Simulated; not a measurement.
# Field-gradient calculation, with input and output: C$_{3}$H$_{6}$O

- system: C$_{3}$H$_{6}$O (20 atoms in the cell)
- method: DFT, PBE, plane waves, PAW, no spin polarisation

Figures and captions count atoms from 1; the log counts them from 0 in places.

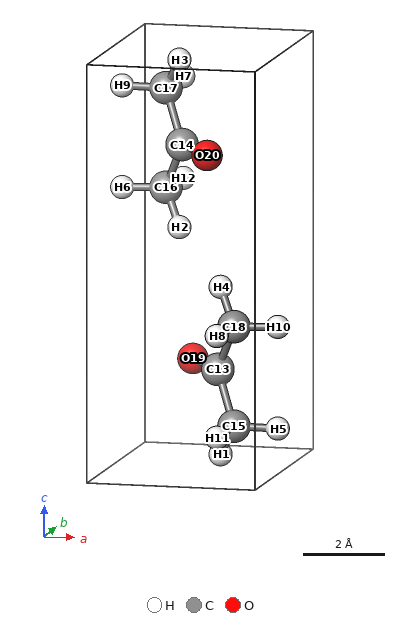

Fig. 1: The structure as given in the input (ball-and-stick view of the cell of the calculation, seen slightly off an axis; atoms are numbered from 1 in the order of the input).

The input:
```yaml
crystal:
  lattice:
    - [3.257, -2.70795, 0.0]
    - [3.257, 2.70795, 0.0]
    - [0.0, 0.0, 10.756]
  atoms:
    - { symbol: H, position: [0.6872119033, 0.3127880967, 0.0497888535] }
    - { symbol: H, position: [0.3127880967, 0.6872119033, 0.5497888535] }
    - { symbol: H, position: [0.3127880967, 0.6872119033, 0.9502111465] }
    - { symbol: H, position: [0.6872119033, 0.3127880967, 0.4502111465] }
    - { symbol: H, position: [1.0651613639, 0.2048329221, 0.1285184527] }
    - { symbol: H, position: [-0.0651613639, 0.7951670779, 0.6285184527] }
    - { symbol: H, position: [0.2048329221, 1.0651613639, 0.8714815473] }
    - { symbol: H, position: [0.7951670779, -0.0651613639, 0.3714815473] }
    - { symbol: H, position: [-0.0651613639, 0.7951670779, 0.8714815473] }
    - { symbol: H, position: [1.0651613639, 0.2048329221, 0.3714815473] }
    - { symbol: H, position: [0.7951670779, -0.0651613639, 0.1285184527] }
    - { symbol: H, position: [0.2048329221, 1.0651613639, 0.6285184527] }
    - { symbol: C, position: [0.6626608037, 0.3373391963, 0.25] }
    - { symbol: C, position: [0.3373391963, 0.6626608037, 0.75] }
    - { symbol: C, position: [0.8088793716, 0.1911206284, 0.1310098852] }
    - { symbol: C, position: [0.1911206284, 0.8088793716, 0.6310098852] }
    - { symbol: C, position: [0.1911206284, 0.8088793716, 0.8689901148] }
    - { symbol: C, position: [0.8088793716, 0.1911206284, 0.3689901148] }
    - { symbol: O, position: [0.4358612819, 0.5641387181, 0.25] }
    - { symbol: O, position: [0.5641387181, 0.4358612819, 0.75] }
kpoints:
  mp_grid: { grid: [7, 7, 3] }
scf:
  occupations: { method: fermi_dirac, width: 0.05 }
  lower_state_search: light
hamiltonian:
  xc: pbe
  pseudopotentials: { kind: paw }
output:
  forces: true
  stress: true
  populations: true
  efg:
    quadrupole_moments_barn: { H: 0.00285783, O: -0.02558 }
    contact_densities: true
```

Hardware: 1 thread of an x86-64 CPU, shared host.

Run as:
```bash
dft run input.yaml --threads 1 --pin off --max-ram 2560MiB --backend cpu --events-out ev --progress --plain --runs-dir out
```

The program's output:
```
Engine: dft, x86_64-unknown-linux-gnu
Pseudopotentials: kind: paw
Pseudopotential: H, paw, valence charge 1, recommended cutoff 420 eV (normal), H.paw
Pseudopotential: C, paw, valence charge 4, recommended cutoff 420 eV (normal), C.paw
Pseudopotential: O, paw, valence charge 6, recommended cutoff 420 eV (normal), O.paw
Functional definition: PBE
  parameter kappa = 0.804
  parameter beta = 0.06672455060314922
  exchange = pbe_x(kappa = kappa, mu = beta*pi^2/3)
  correlation = pbe_c(beta = beta)
Crystal: 20 atoms, lattice volume = 189.731 Å³
Basis set: ecut = 420 eV, 3669 PW (Γ), exchange–correlation on 60×60×144 points (8 copies of the dense FFT grid, shifted against one another)
Bands: 44, of which v1, the nominal top of the filled ones, is band 24 counted from 1 (23 counted from 0)
Symmetry: 8 space group operations
Space group: Cmcm (ITA 63), of the structure as read, at distance tolerance 5.7e-5 Å
k-points: 32 of 147
Non-local potential: H, projectors of the file, l = 0: 2, l = 1: 1
Non-local potential: C, projectors of the file, l = 0: 2, l = 1: 2, l = 2: 1
Non-local potential: O, projectors of the file, l = 0: 2, l = 1: 2, l = 2: 1
PAW form: soft (Blöchl's): semilocal exchange-correlation on the pseudo side does not see the compensation charge
PAW one-centre angular grid: H, 110 points (default); XC on 64 Gauss nodes
PAW one-centre angular grid: C, 110 points (default); XC on 64 Gauss nodes
PAW one-centre angular grid: O, 110 points (default); XC on 64 Gauss nodes
Initial density: superposition of atomic densities (neutral atoms: chi_scale 0, normalization atom), corrected by the library's trained network
Initial wavefunctions: pseudopotential atomic-orbital guess
Functional: x = pbe(κ = 0.804, μ = 0.2195149727645171), c = pbe(β = 0.06672455060314922)
SCF iter   1: F=—  HF=-2832.426561 eV  |F-HF|=—  |Δ(HF+E_count)|=         —  Δρ=4.54e-3  dr2=2.77e-2  ethr=1.77e-3  ⟨swp⟩=6.0  Hψ=6686  notcnv=0  defer=100
preconditioner: auto → Resta (q_TF=auto, 2.170 Å⁻¹)  ε∞=2.5  [insulator: Δε(μ)=3.479 eV  Ē_g=14.695 eV  σ=0.050 eV  W_gap=1.00  n_scr=32 (ndim 8)  ℏωp=17.9 eV  f_vac=0.122  D(μ)=0.00/eV (n_scr^D=0)  ε∞_Penn≈2.5]
SCF iter   2: F=—  HF=-2832.426633 eV  |F-HF|=—  |Δ(HF+E_count)|=   7.18e-5  Δρ=2.46e-3  dr2=6.92e-3  ethr=5.76e-5  ⟨swp⟩=2.6  Hψ=2521  notcnv=0  defer=337
SCF iter   3: F=—  HF=-2832.428837 eV  |F-HF|=—  |Δ(HF+E_count)|=   2.20e-3  Δρ=1.41e-3  dr2=3.64e-3  ethr=1.44e-5  ⟨swp⟩=2.0  Hψ=1748  notcnv=0  defer=337
SCF iter   4: F=—  HF=-2832.428481 eV  |F-HF|=—  |Δ(HF+E_count)|=   3.56e-4  Δρ=2.58e-4  dr2=1.15e-4  ethr=7.59e-6  ⟨swp⟩=2.0  Hψ=1725  notcnv=0  defer=337
SCF iter   5: F=—  HF=-2832.428559 eV  |F-HF|=—  |Δ(HF+E_count)|=   7.81e-5  Δρ=7.37e-5  dr2=1.06e-5  ethr=2.39e-7  ⟨swp⟩=3.0  Hψ=1738  notcnv=0  defer=337
SCF iter   6: F=—  HF=-2832.428532 eV  |F-HF|=—  |Δ(HF+E_count)|=   2.75e-5  Δρ=1.75e-5  dr2=4.07e-7  ethr=2.21e-8  ⟨swp⟩=2.0  Hψ=1553  notcnv=0  defer=337
SCF iter   7: F=-2832.428532 eV  HF=-2832.428532 eV  |F-HF|=3.45e-8  |Δ(HF+E_count)|=   5.16e-7  Δρ=3.72e-6  dr2=2.04e-8  ethr=2.08e-10  ⟨swp⟩=13.1  Hψ=8281  notcnv=0
SCF 1 converged in 7 iterations: F = -2832.428532 eV  dr2 = 2.04e-8
  greatest PAW one-centre occupation: 0.877 electrons in one spin orbital (limit 2), on the O atom at site 19 (counted from 0), in its partial waves of l = 0
SCF converged after 7 iterations
Free energy (F): -2832.428532 eV
Harris-Foulkes:  -2832.428532 eV  (|F-HF|=3.45e-8)
Internal energy: -2832.428532 eV  (E = F + TS)
E sigma→0 (E₀):  -2832.428532 eV
Fermi energy:    1.128961 eV
--- Per-component energies (eV) ---
  E_band       = -364.745421
  E_kinetic    = 1058.038403
  E_local      = -2873.642166  (includes V_loc(G=0)·N_el)
  E_nonlocal   = 280.724245
  E_hartree    = 985.991094
  E_xc         = -541.495425
  E_vxc        = -680.811023  (∫ρ·V_xc dr)
  E_paw        = -919.274326  (= ΣΔE_a)
  E_vpaw       = -121.024163  (= ΣTr[D̂ρ^β])
  E_aug_tail   = -0.011313  (compensation charges beyond the density's cutoff)
  E_ewald      = -822.759044
  E_smearing   = -0.000000  (= −TS)
  E_closure    = -0.000000  (closes the sum)
  Σ components = -2832.428532   (vs F -2832.428532, Δ=0.00e0)
--- Forces (eV/Å), atoms counted from 1 ---
  atom   1  H      0.00000000     0.00177600     0.00014750
  atom   2  H     -0.00000000    -0.00177600     0.00014750
  atom   3  H     -0.00000000    -0.00177600    -0.00014750
  atom   4  H      0.00000000     0.00177600    -0.00014750
  atom   5  H     -0.00190411    -0.00096495     0.00061354
  atom   6  H      0.00190411     0.00096495     0.00061354
  atom   7  H     -0.00190411     0.00096495    -0.00061354
  atom   8  H      0.00190411    -0.00096495    -0.00061354
  atom   9  H      0.00190411     0.00096495    -0.00061354
  atom  10  H     -0.00190411    -0.00096495    -0.00061354
  atom  11  H      0.00190411    -0.00096495     0.00061354
  atom  12  H     -0.00190411     0.00096495     0.00061354
  atom  13  C      0.00000000     0.00569111     0.00000000
  atom  14  C     -0.00000000    -0.00569111    -0.00000000
  atom  15  C     -0.00000000    -0.00353649    -0.00049238
  atom  16  C      0.00000000     0.00353649    -0.00049238
  atom  17  C      0.00000000     0.00353649     0.00049238
  atom  18  C     -0.00000000    -0.00353649     0.00049238
  atom  19  O      0.00000000     0.00029407     0.00000000
  atom  20  O     -0.00000000    -0.00029407    -0.00000000
  max |Σ_I F_I| component: 1.26e-17 eV/Å
--- Stress (GPa, compression-positive) ---
        0.915890       0.000000      -0.000000
        0.000000       1.069396       0.000000
       -0.000000       0.000000       0.676679
  P = ⅓ Tr σ = 0.8873 GPa (8.873 kbar)
--- PAW observables at the nuclei: V_zz in 10²¹ V/m², potentials from the cell's mean, atoms counted from 1 ---
  atom   1  H  V_zz =    +2.778284   η = 0.0146   by run symmetry: allowed   C_q = +0.1920 MHz
            electrostatic potential = -35.195380 V   contact ρ = 3.270981 e/Å³
  atom   2  H  V_zz =    +2.778284   η = 0.0146   by run symmetry: allowed   C_q = +0.1920 MHz
            electrostatic potential = -35.195380 V   contact ρ = 3.270981 e/Å³
  atom   3  H  V_zz =    +2.778284   η = 0.0146   by run symmetry: allowed   C_q = +0.1920 MHz
            electrostatic potential = -35.195380 V   contact ρ = 3.270981 e/Å³
  atom   4  H  V_zz =    +2.778284   η = 0.0146   by run symmetry: allowed   C_q = +0.1920 MHz
            electrostatic potential = -35.195380 V   contact ρ = 3.270981 e/Å³
  atom   5  H  V_zz =    +2.741576   η = 0.0390   by run symmetry: allowed   C_q = +0.1894 MHz
            electrostatic potential = -34.904590 V   contact ρ = 3.213757 e/Å³
  atom   6  H  V_zz =    +2.741576   η = 0.0390   by run symmetry: allowed   C_q = +0.1894 MHz
            electrostatic potential = -34.904590 V   contact ρ = 3.213757 e/Å³
  atom   7  H  V_zz =    +2.741576   η = 0.0390   by run symmetry: allowed   C_q = +0.1894 MHz
            electrostatic potential = -34.904590 V   contact ρ = 3.213757 e/Å³
  atom   8  H  V_zz =    +2.741576   η = 0.0390   by run symmetry: allowed   C_q = +0.1894 MHz
            electrostatic potential = -34.904590 V   contact ρ = 3.213757 e/Å³
  atom   9  H  V_zz =    +2.741576   η = 0.0390   by run symmetry: allowed   C_q = +0.1894 MHz
            electrostatic potential = -34.904590 V   contact ρ = 3.213757 e/Å³
  atom  10  H  V_zz =    +2.741576   η = 0.0390   by run symmetry: allowed   C_q = +0.1894 MHz
            electrostatic potential = -34.904590 V   contact ρ = 3.213757 e/Å³
  atom  11  H  V_zz =    +2.741576   η = 0.0390   by run symmetry: allowed   C_q = +0.1894 MHz
            electrostatic potential = -34.904590 V   contact ρ = 3.213757 e/Å³
  atom  12  H  V_zz =    +2.741576   η = 0.0390   by run symmetry: allowed   C_q = +0.1894 MHz
            electrostatic potential = -34.904590 V   contact ρ = 3.213757 e/Å³
  atom  13  C  V_zz =    +5.193645   η = 0.1873   by run symmetry: allowed
            electrostatic potential = -405.034708 V   contact ρ = 868.309866 e/Å³
  atom  14  C  V_zz =    +5.193645   η = 0.1873   by run symmetry: allowed
            electrostatic potential = -405.034708 V   contact ρ = 868.309866 e/Å³
  atom  15  C  V_zz =    +0.571002   η = 0.7600   by run symmetry: allowed
            electrostatic potential = -407.504774 V   contact ρ = 866.500459 e/Å³
  atom  16  C  V_zz =    +0.571002   η = 0.7600   by run symmetry: allowed
            electrostatic potential = -407.504774 V   contact ρ = 866.500459 e/Å³
  atom  17  C  V_zz =    +0.571002   η = 0.7600   by run symmetry: allowed
            electrostatic potential = -407.504774 V   contact ρ = 866.500459 e/Å³
  atom  18  C  V_zz =    +0.571002   η = 0.7600   by run symmetry: allowed
            electrostatic potential = -407.504774 V   contact ρ = 866.500459 e/Å³
  atom  19  O  V_zz =   -18.329348   η = 0.3277   by run symmetry: allowed   C_q = +11.3371 MHz
            electrostatic potential = -614.436088 V   contact ρ = 2158.529737 e/Å³
  atom  20  O  V_zz =   -18.329348   η = 0.3277   by run symmetry: allowed   C_q = +11.3371 MHz
            electrostatic potential = -614.436088 V   contact ρ = 2158.529737 e/Å³
--- Band table (eV; the first three rows and the last of 32) ---
  k-point 0: bands = ["-21.0173", "-21.0148", "-14.0505", "-13.9347", "-12.6524", "-12.3533", "-8.3588", "-7.8867", "-6.2445", "-6.0892", "-6.0309", "-5.7844", "-5.6448", "-5.6162", "-4.3031", "-4.2484", "-4.2205", "-4.1625", "-3.9811", "-3.9534", "-3.9351", "-3.9134", "-1.0923", "-0.7774", "2.7762", "2.9599", "4.2637", "5.1449", "5.5809", "7.0805", "7.5551", "7.5860", "7.8637", "8.1857", "8.3618", "8.3845", "9.3177", "9.3306", "10.5988", "10.6346", "10.8170", "12.1217", "12.3333", "12.3518"]
  k-point 1: bands = ["-21.0167", "-21.0154", "-14.0246", "-13.9671", "-12.5769", "-12.4280", "-8.2424", "-8.0068", "-6.2207", "-6.1534", "-5.9535", "-5.8397", "-5.6380", "-5.6236", "-4.2840", "-4.2431", "-4.1694", "-4.1313", "-4.0070", "-3.9803", "-3.9415", "-3.9218", "-1.0272", "-0.8703", "2.8199", "2.9116", "4.4423", "4.8445", "5.9328", "6.6275", "7.2416", "7.6177", "8.2458", "8.3472", "8.5214", "8.7347", "8.9644", "9.6407", "9.9493", "10.3268", "11.3121", "12.1075", "12.2309", "12.4023"]
  k-point 2: bands = ["-21.0126", "-21.0102", "-14.0534", "-13.9461", "-12.6199", "-12.3448", "-8.3186", "-7.8656", "-6.2078", "-6.0969", "-6.0849", "-5.8419", "-5.7654", "-5.7111", "-4.4152", "-4.2841", "-4.2632", "-4.2327", "-4.1072", "-3.8907", "-3.8417", "-3.8109", "-1.0128", "-0.7488", "2.8540", "3.0467", "4.5424", "5.4084", "5.6748", "7.0735", "7.4637", "7.6415", "7.6522", "8.0785", "8.2420", "8.6348", "9.4203", "9.4513", "10.4144", "10.4823", "11.1497", "11.7049", "11.8831", "12.4920"]
  k-point 31: bands = ["-20.9758", "-20.9749", "-13.9978", "-13.9706", "-12.3437", "-12.2698", "-8.0897", "-7.9400", "-6.8213", "-6.7473", "-6.3126", "-6.2076", "-6.0803", "-6.0398", "-4.8833", "-4.7001", "-4.5527", "-4.4409", "-4.1061", "-3.9925", "-3.1665", "-3.0901", "-0.8495", "-0.7383", "3.4398", "3.5978", "6.1654", "6.5806", "7.2645", "7.6125", "7.6457", "7.7585", "7.9713", "8.3771", "9.1173", "9.1825", "9.2565", "9.3142", "10.3940", "10.8035", "11.2270", "11.2441", "11.4235", "11.5879"]
--- Löwdin populations: 20 sites ---
  site symbol       q [e]
     0      H      0.8070
     1      H      0.8070
     2      H      0.8070
     3      H      0.8070
     4      H      0.7833
     5      H      0.7833
     6      H      0.7833
     7      H      0.7833
     8      H      0.7833
     9      H      0.7833
    10      H      0.7833
    11      H      0.7833
    12      C      3.5380
    13      C      3.5380
    14      C      4.4978
    15      C      4.4978
    16      C      4.4978
    17      C      4.4978
    18      O      6.3974
    19      O      6.3974
  spilling = 0.013401 (of n_electrons = 48.000000)
```

Key numbers:

- outcome: converged
- space group (tolerance 0.01 Å): Cmcm (63)
- electrons treated: 48
- free energy: −2832.4285 eV
- Fermi energy: 1.129 eV
- gap on the k-point mesh: 3.41 eV
- pressure: 0.89 GPa
- field gradient V_zz (10²¹ V/m²): H 2.78, H 2.78, H 2.78, H 2.78, H 2.74, H 2.74, H 2.74, H 2.74 (the first 8 of 20 sites)
- largest force (length of the vector): 0.006 eV/Å
- wall time: 17 s
- peak memory: 0.57 GiB

Settings chosen away from the usual ones: scf.lower_state_search = "light". The source structure is a doubtful database entry.
